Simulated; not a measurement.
**Single-point calculation, with input and output: Pb**

- system: Pb (slab, 5 atoms in the cell)
- method: DFT PBE, scalar-relativistic, plane waves, PAW, no spin polarisation

The structure derives from an entry of the Crystallography Open Database. It belongs to a series of runs on one base structure; here: clean surface. Figures and captions count atoms from 1; the log counts them from 0 in places.

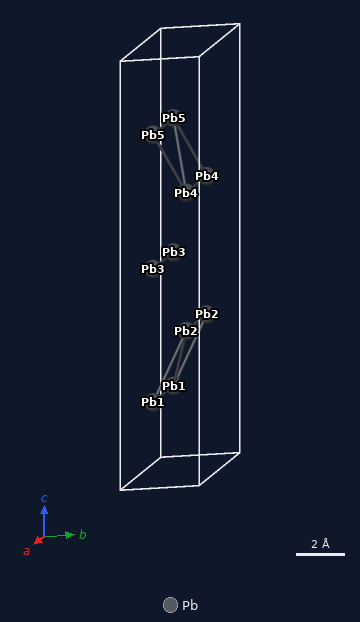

**Figure 1.** The input geometry (ball-and-stick view of the 2 × 1 repeat of the cell, with the vacuum cut short, seen slightly off an axis; atoms are numbered from 1 in the order of the input). An atom can appear more than once, as a periodic image.

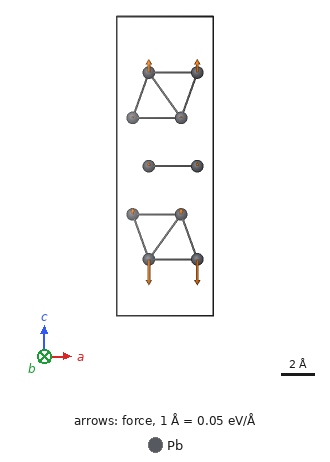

**Figure 2.** Forces on the atoms as orange arrows (ball-and-stick view of the 2 × 1 repeat of the cell, with the vacuum cut short, along the b axis). The largest act on Pb1 (0.08 eV/Å); Pb5 (0.04 eV/Å). Atoms are counted from 1 in the order of the input and aren't labelled in the picture. The geometry is not a stationary point of this energy.

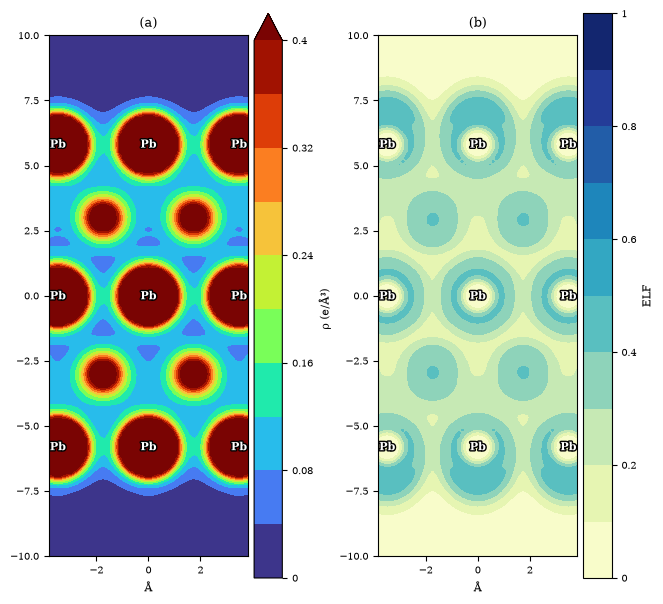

**Figure 3.** (a) valence charge density (pseudo); (b) ELF on the (010) plane of the calculation cell, a cut from vacuum to vacuum. Atoms in the plane: Pb. The density dies away to nearly zero in the vacuum. Core electrons are frozen (PAW), so the fields are smoothed inside the atomic spheres.

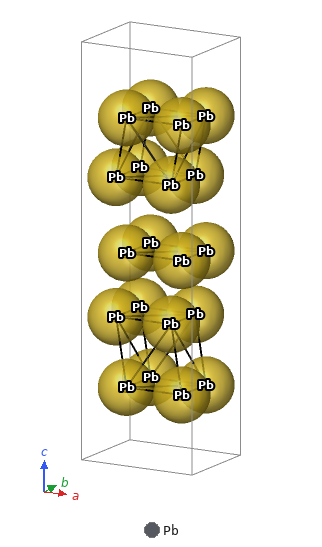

**Figure 4.** Isosurface of the valence electron density at 0.3 e/Å³ (yellow), seen slightly off an axis. Sticks mark near contacts. At this value the density breaks into separate islands; it holds about 80 % of the electrons treated as valence (semicore included). It is pinched off along the Pb–Pb (3.44 Å) contacts. On the grid the lowest density along these lines, outside the cores, is 0.13 e/Å³ (Pb–Pb, 3.44 Å).

The input that produced these results follows, with the program's output.

**Input**
```yaml
crystal:
  lattice:
    - [3.48000069, 0.0, 0.0]
    - [-1.74000035, 3.013769, 0.0]
    - [0.0, 0.0, 28.1800001052]
  atoms:
    - { symbol: Pb, position: [0.666666667, 0.333333334, 0.3016323623] }
    - { symbol: Pb, position: [0.333333334, 0.666666667, 0.4008161863] }
    - { symbol: Pb, position: [0.666666667, 0.333333334, 0.5073354957] }
    - { symbol: Pb, position: [0.333333334, 0.666666667, 0.614110779] }
    - { symbol: Pb, position: [0.666666667, 0.333333334, 0.7140798637] }
basis:
  ecutwfc: 420.0
  fft_grid_basis: typed
kpoints:
  mp_grid: { grid: [21, 21, 1] }
hamiltonian:
  xc: pbe
  pseudopotentials: { kind: paw }
scf:
  occupations: { method: gaussian, width: 0.1 }
output:
  forces: true
  eigenvalues: true
  band_densities:
    - { e_range: [-2.0, -1.0] }
    - { e_range: [-1.0, -0.5] }
    - { e_range: [-0.5, -0.25] }
    - { e_range: [-0.25, 0.0] }
    - { e_range: [0.0, 0.25] }
    - { e_range: [0.25, 0.5] }
    - { e_range: [0.5, 1.0] }
    - { e_range: [1.0, 1.5] }
  band_residual_tolerance: 1.0e-05
  write_potential: true
  elf: true
  write_density: true
  volumetric_format: npy
efield:
  axis: 3
  dipole_correction: true
  ramp_width: 0.04
checkpoint:
  read: start.run
  write: ck
  compress: false
  write_wavefunctions: false
  write_every: 100000
```

Launch command:
```bash
dft run input.yaml --threads 1 --pin off --max-ram 2211MiB --backend cpu --events-out ev --progress --plain --runs-dir out
```

**Output**
```
Engine: dft, aarch64-unknown-linux-gnu
Pseudopotentials: kind: paw
Pseudopotential: Pb, paw, valence charge 14, recommended cutoff 420 eV (normal), Pb.paw
Functional definition: PBE
  parameter kappa = 0.804
  parameter beta = 0.06672455060314922
  exchange = pbe_x(kappa = kappa, mu = beta*pi^2/3)
  correlation = pbe_c(beta = beta)
Crystal: 5 atoms, lattice volume = 295.550 Å³
Basis set: ecut = 420 eV, 5765 PW (Γ), exchange–correlation on 48×48×384 points (8 copies of the dense FFT grid, shifted against one another)
Bands: 42, of which v1, the nominal top of the filled ones, is band 35 counted from 1 (34 counted from 0)
Symmetry: 6 space group operations
Space group: P3m1 (ITA 156), of the structure as read, at distance tolerance 6.7e-5 Å
k-points: 48 of 441 (time reversal used)
Non-local potential: Pb, projectors of the file, l = 0: 2, l = 1: 2, l = 2: 2, l = 3: 2
PAW form: soft (Blöchl's): semilocal exchange-correlation on the pseudo side does not see the compensation charge
PAW one-centre angular grid: Pb, 590 points (default); XC on 64 Gauss nodes
Initial density: read from a saved state, or passed on in memory by an earlier SCF of this step, an earlier step, the calling program or the single point that the run made first
Stability of the state it starts from, as read at its close in the unpolarized treatment: not read negative (Ritz values of 1 − χ₀K, real part plus size of imaginary part, from 1.1 to 1.3, by its mixing steps under the symmetry group of the SCF that read it)
Initial wavefunctions: pseudopotential atomic-orbital guess
Functional: x = pbe(κ = 0.804, μ = 0.2195149727645171), c = pbe(β = 0.06672455060314922)
iter 1 solved again at ethr=2.41e-5 eV; its pass at ethr=3.10e-3 eV (dr2=1.69e-2 eV) is discarded
SCF iter   1: F=—  HF=-59531.575280 eV  |F-HF|=—  |Δ(HF+E_count)|=         —  Δρ=7.83e-4  dr2=1.47e-2  ethr=2.41e-5  p=0.000 e·Å  D=1.20e-4 V/Å  ΔV_dip=-0.00 eV  dr2_dipole=6.75e-5  V_vac-E_F(+/−)=3.69/3.69 eV  ⟨swp⟩=3.0  Hψ=13008  notcnv=0
efield: sawtooth ramp at fractional position 0.9800 (handed on by an earlier solve), width 0.0400; the density the first Hamiltonian is built on has a dipole p = 0.000 e·Å; the dipole correction subtracts the counter field D = 1.20e-4 V/Å, which shifts the + side's vacuum level by -0.00 eV against the − side's; the planar-averaged density in the ramp window peaks in size at 5.0e-7 e/Å³
preconditioner: auto → LDOS  [metal: Δε(μ)=0.026 eV  Ē_g=15.805 eV  σ=0.100 eV  W_gap=0.15  n_scr=48 (ndim 8)  ℏωp=18.1 eV  f_vac=0.448  D(μ)=4.57/eV (n_scr^D=14)  β→1.0]
SCF iter   2: F=—  HF=-59531.573105 eV  |F-HF|=—  |Δ(HF+E_count)|=   2.18e-3  Δρ=2.37e-4  dr2=1.10e-3  ethr=2.09e-5  p=0.000 e·Å  D=1.14e-4 V/Å  ΔV_dip=-0.00 eV  dr2_dipole=3.53e-6  V_vac-E_F(+/−)=3.73/3.74 eV  ⟨swp⟩=1.9  Hψ=2199  notcnv=0
SCF iter   3: F=—  HF=-59531.573052 eV  |F-HF|=—  |Δ(HF+E_count)|=   5.21e-5  Δρ=1.23e-4  dr2=9.55e-5  ethr=1.57e-6  p=0.000 e·Å  D=1.21e-4 V/Å  ΔV_dip=-0.00 eV  dr2_dipole=8.32e-8  V_vac-E_F(+/−)=3.76/3.76 eV  ⟨swp⟩=2.4  Hψ=2818  notcnv=0
SCF iter   4: F=—  HF=-59531.573144 eV  |F-HF|=—  |Δ(HF+E_count)|=   9.18e-5  Δρ=4.72e-5  dr2=1.73e-5  ethr=1.36e-7  p=0.000 e·Å  D=1.20e-4 V/Å  ΔV_dip=-0.00 eV  dr2_dipole=2.81e-8  V_vac-E_F(+/−)=3.76/3.77 eV  ⟨swp⟩=2.2  Hψ=3683  notcnv=0
SCF iter   5: F=—  HF=-59531.573142 eV  |F-HF|=—  |Δ(HF+E_count)|=   2.25e-6  Δρ=1.45e-5  dr2=1.95e-6  ethr=2.47e-8  p=0.000 e·Å  D=1.24e-4 V/Å  ΔV_dip=-0.00 eV  dr2_dipole=3.93e-10  V_vac-E_F(+/−)=3.77/3.77 eV  ⟨swp⟩=2.2  Hψ=3559  notcnv=0
SCF iter   6: F=—  HF=-59531.573142 eV  |F-HF|=—  |Δ(HF+E_count)|=   1.14e-7  Δρ=8.64e-6  dr2=6.10e-7  ethr=2.78e-9  p=0.000 e·Å  D=1.25e-4 V/Å  ΔV_dip=-0.00 eV  dr2_dipole=1.09e-9  V_vac-E_F(+/−)=3.77/3.77 eV  ⟨swp⟩=2.0  Hψ=3656  notcnv=0
SCF iter   7: F=-59531.573142 eV  HF=-59531.573142 eV  |F-HF|=4.69e-8  |Δ(HF+E_count)|=   9.76e-8  Δρ=2.05e-6  dr2=6.90e-8  ethr=1.43e-10  p=0.000 e·Å  D=1.26e-4 V/Å  ΔV_dip=-0.00 eV  dr2_dipole=2.12e-13  V_vac-E_F(+/−)=3.77/3.78 eV  ⟨swp⟩=15.2  Hψ=19382  notcnv=0
SCF 1 converged in 7 iterations: F = -59531.573142 eV  dr2 = 6.90e-8
  greatest PAW one-centre occupation: 0.978 electrons in one spin orbital (limit 2), on the Pb atom at site 4 (counted from 0), in its partial waves of l = 2
NSCF: frozen V_eff on 17 k-points
efield: sawtooth ramp at fractional position 0.9800 (kept from the solve that this one continues, or follows in the run), width 0.0400; the density the first Hamiltonian is built on has a dipole p = 0.000 e·Å; the dipole correction subtracts the counter field D = 1.26e-4 V/Å, which shifts the + side's vacuum level by -0.00 eV against the − side's; the planar-averaged density in the ramp window peaks in size at 5.3e-7 e/Å³
WARN: The input density's exchange-correlation potential varies sharply where the density is thin. Do not read a vacuum level from v_tot or v_xc, or from such a field of the output density. On a cell that repeats whose density bears no net charge and no dipole along the vacuum's axis use v_es (v_loc + v_h of the components); under efield.dipole_correction with no amplitude use v_es + v_field, which holds any external_charges[].barrier, or the levels of the report's work_function block, which leave it out; under a non-zero efield.amplitude the vacuum is tilted and has no level; on a cell that repeats and bears such a dipole with no correction it is tilted too, and efield.dipole_correction with no amplitude gives each side of its ramp a level where efield: is served; in a cell that repeats whose density bears a net charge (total_charge, or a fill off its count) it is curved and has none; of a slab under crystal.periodic whose density bears no net charge use v_es, which has a level on each side, short of where the two are joined; of another it falls or rises all the way out and has none; of a slab beside external_charges read slab_vacuum_level instead, which it has where they leave it neutral. The grid or the basis barely resolves most such structure, and the values can differ between equally converged runs; as a rule a tighter scf.convergence.dr2_threshold does not remove it. Where the density itself ripples (under the LDA too) a higher basis.ecutwfc lessens it. The files hold the spikes' plane waves up to the density's cutoff. Files: v_tot and the like, and their columns of v_z.tsv (output.write_potential); v_xc and the like, and their columns of v_comp_z.tsv (output.write_potential_components); where files of the output density stand in their place, no point of their own thin density is over the threshold below, and this is of outcome.potential() and, of a run that writes arrays (npy), the arrays of these names. Measured: with its Gaussian average of σ = 0.25 Å subtracted twice, the exchange-correlation potential is over 0.1 eV at 2 of the grid points where the equally averaged density (valence and model cores) is under 1e-3 e/Å³, and 0.130 eV at the most among them, at an averaged density of 7.3e-8 e/Å³. See output.write_potential in the manual, Limitations
SCF converged after 7 iterations
Free energy (F): -59531.573142 eV
Harris-Foulkes:  -59531.573142 eV  (|F-HF|=4.69e-8)
Internal energy: -59531.550427 eV  (E = F + TS)
E sigma→0 (E₀):  -59531.561785 eV
Entropy (-TS):   -0.022714 eV (-4.543 meV/atom)
Fermi energy:    3.791141 eV
Dipole field:    D = 0.000126 V/Å  (p = 0.000206 e·Å, saw-weighted, corrected)
Work function:   Φ+ = 3.7728 eV   Φ− = 3.7764 eV
Levels:          The Fermi level and band energies are counted from a zero that moves with the ramp; work functions are not
--- Per-component energies (eV) ---
  E_band       = -682.740556
  E_kinetic    = 1443.335763
  E_local      = -52541.806080  (includes V_loc(G=0)·N_el)
  E_nonlocal   = 1747.713666
  E_hartree    = 25501.400929
  E_xc         = -1102.802496
  E_vxc        = -660.963660  (∫ρ·V_xc dr)
  E_paw        = -52027.898327  (= ΣΔE_a)
  E_vpaw       = -1673.881515  (= ΣTr[D̂ρ^β])
  E_aug_tail   = 0.000237  (compensation charges beyond the density's cutoff)
  E_efield     = 0.000000  (sawtooth field / dipole correction)
  E_vefield    = -0.001890  (∫n·V_field dr)
  E_ewald      = 17448.505880
  E_smearing   = -0.022714  (= −TS)
  E_closure    = 0.000000  (closes the sum)
  Σ components = -59531.573142   (vs F -59531.573142, Δ=0.00e0)
--- Forces (eV/Å), atoms counted from 1 ---
  atom   1  Pb     0.00000000     0.00000000    -0.08191568
  atom   2  Pb    -0.00000000    -0.00000000     0.02070759
  atom   3  Pb     0.00000000     0.00000000     0.01240670
  atom   4  Pb    -0.00000000    -0.00000000     0.00584458
  atom   5  Pb     0.00000000     0.00000000     0.04295623
  max |Σ_I F_I| component: 5.75e-7 eV/Å
--- Band table (eV; the first three rows and the last of 48) ---
  k-point 0: bands = ["-13.3266", "-13.3105", "-13.3102", "-13.2846", "-13.2846", "-13.2494", "-13.2494", "-13.2486", "-13.2471", "-13.2471", "-13.2465", "-13.2313", "-13.2313", "-13.2245", "-13.2245", "-13.1525", "-13.1525", "-13.1200", "-13.1200", "-13.0984", "-13.0984", "-13.0166", "-13.0166", "-13.0093", "-13.0093", "-7.7097", "-7.4185", "-6.6309", "-5.5758", "-4.8910", "0.1629", "1.5043", "3.5005", "5.6133", "6.9697", "7.3774", "8.4712", "8.5388", "9.7725", "9.7725", "10.0064", "10.0064"]
  k-point 1: bands = ["-13.3236", "-13.3078", "-13.3077", "-13.2858", "-13.2791", "-13.2538", "-13.2527", "-13.2442", "-13.2437", "-13.2417", "-13.2403", "-13.2294", "-13.2265", "-13.2240", "-13.2196", "-13.1550", "-13.1538", "-13.1221", "-13.1205", "-13.1005", "-13.0985", "-13.0197", "-13.0166", "-13.0128", "-13.0090", "-7.6705", "-7.3793", "-6.5929", "-5.5403", "-4.8584", "0.2070", "1.5441", "3.5322", "5.6384", "7.0013", "7.4110", "8.4925", "8.5672", "9.2350", "9.4822", "9.5872", "9.8393"]
  k-point 2: bands = ["-13.3183", "-13.3029", "-13.3024", "-13.2864", "-13.2633", "-13.2571", "-13.2561", "-13.2447", "-13.2360", "-13.2291", "-13.2259", "-13.2208", "-13.2167", "-13.2128", "-13.2057", "-13.1623", "-13.1573", "-13.1280", "-13.1216", "-13.1056", "-13.0982", "-13.0284", "-13.0226", "-13.0166", "-13.0083", "-7.5527", "-7.2616", "-6.4789", "-5.4342", "-4.7609", "0.3386", "1.6622", "3.6237", "5.7049", "7.0899", "7.5037", "8.0934", "8.3392", "8.5852", "8.6442", "9.0813", "9.1570"]
  k-point 47: bands = ["-13.3138", "-13.2841", "-13.2774", "-13.2601", "-13.2553", "-13.2342", "-13.2169", "-13.2159", "-13.1911", "-13.1760", "-13.1691", "-13.1370", "-13.1365", "-13.1342", "-13.1330", "-13.1163", "-13.0902", "-13.0896", "-13.0747", "-13.0518", "-13.0459", "-13.0391", "-13.0323", "-13.0060", "-12.9936", "-3.2877", "-3.2831", "-3.2098", "-3.1577", "-3.1022", "1.3131", "1.6576", "1.6590", "1.8217", "2.2992", "2.4340", "2.4922", "3.0453", "3.4083", "4.0411", "5.1931", "5.9201"]
--- Band densities, each state counted as filled ---
  window                                       electrons  max residual (eV)  cut levels
  e_range: [-2, -1]                             3.328798             3.3e-9           0
  e_range: [-1, -0.5]                           0.934240             6.3e-7           0
  e_range: [-0.5, -0.25]                        0.775510             1.1e-6           0
  e_range: [-0.25, 0]                           0.870748             1.6e-6           0
  e_range: [0, 0.25]                            0.907029             2.1e-6           0
  e_range: [0.25, 0.5]                          0.734694             3.5e-6           0
  e_range: [0.5, 1]                             1.360544             2.9e-6           0
  e_range: [1, 1.5]                             1.233560             3.3e-6           0
```

**File band_densities.tsv**
```
# window	n_electrons	max_residual_ev	n_cut_levels
# fermi_ev = 3.791141
# range_zeros_ev = 3.791141
# range_zeros_ev: from where a range's energies are measured, in spin up and in spin down where the run solves two channels
e_range_-2_-1	3.328798	3.344e-9	0
e_range_-1_-0.5	0.934240	6.283e-7	0
e_range_-0.5_-0.25	0.775510	1.066e-6	0
e_range_-0.25_0	0.870748	1.635e-6	0
e_range_0_0.25	0.907029	2.107e-6	0
e_range_0.25_0.5	0.734694	3.451e-6	0
e_range_0.5_1	1.360544	2.913e-6	0
e_range_1_1.5	1.233560	3.261e-6	0
```

**Results in brief**

```csv
quantity,value
outcome,converged
electrons treated,70
free energy,−59531.5731 eV
"work function, top face",3.77 eV
"work function, bottom face",3.78 eV
Fermi energy,3.791 eV
gap on the k-point mesh,none (metallic)
work function (upper face),3.77 eV
largest force (length of the vector),0.082 eV/Å
hardware,"1 thread of Arm Neoverse V1, 112 GiB of memory available, shared host"
wall time,1.9 min
peak memory,0.67 GiB
```

Notes on the run: the exchange-correlation potential is rough where the density is thin. Spin–orbit coupling is left out, which matters for Pb.
